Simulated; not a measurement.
# Settings and their price: glassy nearly rigid carbon at 4800 K (160 atoms)

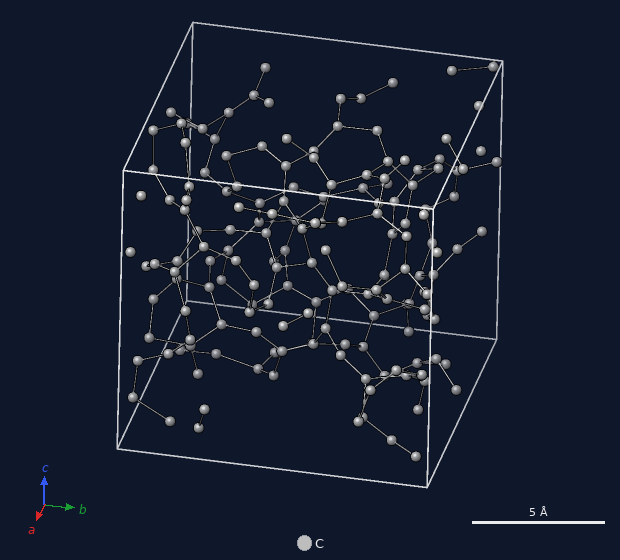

The cell (carbon light grey). Bonds to atoms that aren't drawn are left out. Some periodic images of atoms are drawn too.

Density of this cell: 1.80 g/cm³. The cell holds 160 atoms: 160 C. Cell: a = 12.112 Å, b = 12.112 Å, c = 12.112 Å, α = 90.0°, β = 90.0°, γ = 90.0°. 160 atoms (160 C) placed at random at 1.8 g/cm³, melted at 5500 K for 10 ps at fixed volume with the LCBOP (Los and Fasolino, Phys. Rev. B 68, 024107 (2003)). Snapshot at the end of a hold of 5 ps at 4800 K and fixed volume.

Geometry: as built.

Reference run: Kohn-Sham DFT, PBE, PAW (set soft_2), plane waves, cutoff 420 eV, Γ point, fermi-dirac smearing of 0.05 eV.

- r.m.s. force component: 3.238 eV/Å
- pressure: -11.64 GPa
- spacing of highest filled and lowest empty level: 0.0478 eV
- SCF cycles: 13
- time: 54 s on 4 threads of Arm Neoverse V2, shared host

**Question.** The same geometry is run again with each of these changes. How far do the results move, and how long does each run take?
- cutoff 250 eV
- dispersion D4
- accuracy low
- functional r2SCAN (500 eV)
- support functions medium
- spin polarised
- functional PBEsol
- cutoff 350 eV

Each row is set against the plane-wave reference (Kohn-Sham DFT, PBE, PAW (set soft_2), plane waves; r.m.s. force component 3.24 eV/Å). Energies are set beside the reference only for runs with its functional, potentials and electron count. The program adds a Pulay correction for the finite basis to its stress, so pressure follows the cutoff otherwise than in a code without one. Times are for 4 threads of Arm Neoverse V2, shared host. The reference's time includes ELF and grids, which some other runs skip.

| run | Δ force, r.m.s. (meV/Å) | share of r.m.s. force (%) | Δ energy (meV/atom) | Δ pressure (GPa) | cycles | time | host memory (GiB) |
| --- | --- | --- | --- | --- | --- | --- | --- |
| reference | - | - | - | - | 13 | 54 s | 2.4 |
| cutoff 250 eV | 310 | 9.56 | 466 | 4.09 | 13 | 27 s | 1.4 |
| dispersion D4 | 21.9 | 0.675 | - | -1.94 | 13 | 52 s | 2.5 |
| accuracy low | 0.001 | 0 | 0 | 0 | 13 | 49 s | 2.5 |
| functional r2SCAN (500 eV) | 138 | 4.27 | - | -2.73 | 13 | 1.7 min | 4.9 |
| support functions medium | 2.07 | 0.0638 | -3.59 | -0.0203 | 23 | 3.6 min | 2.9 |
| spin polarised | 41.4 | 1.28 | -0.360 | 0.0339 | 62 | 5.2 min | 4.2 |
| functional PBEsol | 55.2 | 1.70 | - | -2.66 | 13 | 48 s | 2.5 |
| cutoff 350 eV | 23.1 | 0.713 | 27.7 | 0.0311 | 13 | 40 s | 2.0 |

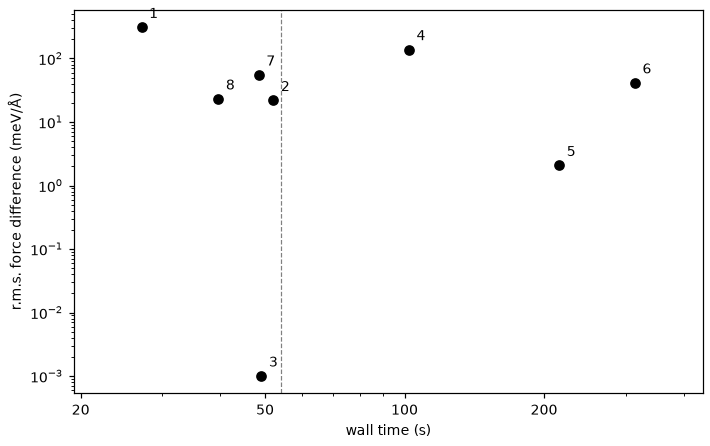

Force difference from the reference against wall time; the dashed line marks the reference's time. Points: 1 cutoff 250 eV; 2 dispersion D4; 3 accuracy low; 4 functional r2SCAN (500 eV); 5 support functions medium; 6 spin polarised; 7 functional PBEsol; 8 cutoff 350 eV.

Accuracy low had no effect here: forces stay within 0.002 meV/Å and the energy within 0.002 meV/atom. Among the changes of functional, dispersion, potentials or spin set against this reference, functional r2SCAN (500 eV) moves the forces most, by 138 meV/Å r.m.s. (4.3 %). Among numerical settings that move the forces the force difference runs from 2.1 meV/Å (support functions medium) to 310 meV/Å (cutoff 250 eV). At 160 atoms the run with support functions medium takes roughly 4.0 times the time of plane waves (whose run also made extra analyses, so the like-for-like ratio is larger), in 23 SCF cycles against 13. Differences between support functions and plane waves include what basis error the plane-wave run still has. 

[Hosts, paths, dates, database ids (printed as entryN), source tags and the programs' standing remarks are cut or masked in the printed files.]
